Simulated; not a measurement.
# RbVF₃: how its magnetic order melts

RbVF₃ (space group Pm3̄m, No. 221), a = 4.182 Å. Exchange couplings were calculated with the PBEsol+U functional (a plane-wave cutoff of 420 eV and 4 × 8 × 8 k-points for the magnetic cell of 10 atoms), with U = 3.2 eV on V d, in the antiferromagnetic state. A classical Heisenberg model with these couplings (pairs out to 4.2 Å, 768 spins in a periodic cell) was then sampled by Monte Carlo. The order parameter is 1 when all spins follow the pattern of the state that the couplings come from.

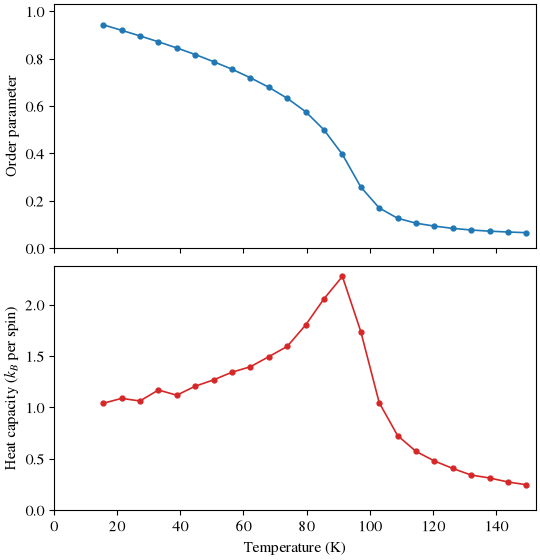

The heat capacity is highest at 91 K, and the order parameter falls through one half at 85 K. Mean-field theory with the same couplings gives 130 K, 42 % more: it leaves out fluctuations, and the small cell moves the peak down by a few per cent too. The heat capacity tends to about 1 k_B per spin at low temperature, as it must for classical spins; real, quantum spins freeze out and it goes to zero. Whether the real crystal orders in this way isn't compared here.

Cost of the run (SCF, exchange couplings and bands, from a saved state, PBEsol+U, spin-polarised, RbVF3, 10 atoms, k-mesh 4×8×8, cutoff 420 eV): 3.7 min of wall time on 4 threads of Arm Neoverse V2, shared host. The earlier runs whose files it reads are not counted.
